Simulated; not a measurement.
# Magnetic order in a calculation of BaNi₂P₂O₈

BaNi₂P₂O₈, trigonal, space group R3̄ (No. 148). Collinear spins, PBEsol+U. Arrows show the moments; their direction in space is only a way to draw them. Other atoms are drawn small. Thin lines mark a cell that repeats in the calculation.

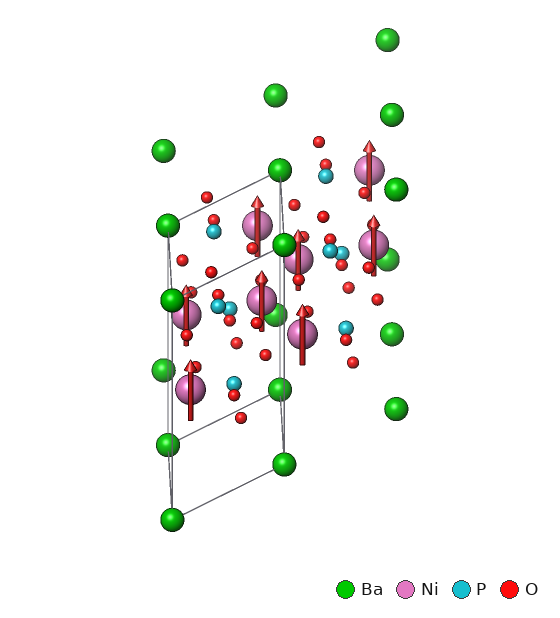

The Ni atoms carry 1.71 μB each, as the program attributes them to the atoms. All Ni moments point the same way: the order is ferromagnetic. Whether this order is the lowest in energy takes runs of other orders to tell.

Measured cost: 59 s on 8 threads of Arm Neoverse N1, shared host (SCF, PBEsol+U, spin-polarised, BaNi2P2O8, 13 atoms, k-mesh 8×8×8, cutoff 420 eV).
